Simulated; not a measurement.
# NaF: crystal structure

Villiaumite (NaF), cubic, space group Fm3̄m (No. 225), a = 4.503 Å. Cell and atoms were relaxed with LDA.

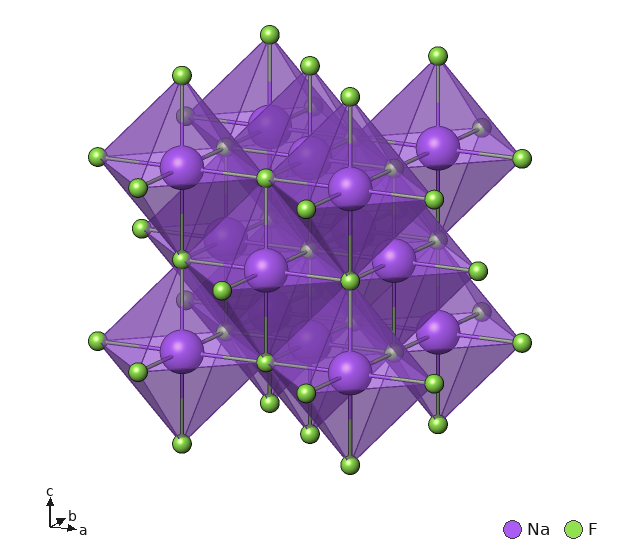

The Na atoms sit inside the shaded polyhedra. The frame is the conventional cell. Atoms beyond the cell are drawn where they complete the neighbours of those inside.

Each Na has six F neighbours, 2.25 Å away, at the corners of a regular octahedron. The NaF₆ octahedra share edges and corners with one another. Each F is bound to six Na. The bonds link all atoms into one three-dimensional net.

With 4 formula units in a cell of 91.3 Å³ the density is 3.06 g/cm³.

Measured cost: 2.3 s on 4 threads of Arm Neoverse V1, shared host (cell relaxation, LDA, NaF, 2 atoms, k-mesh 8×8×8, cutoff 420 eV).
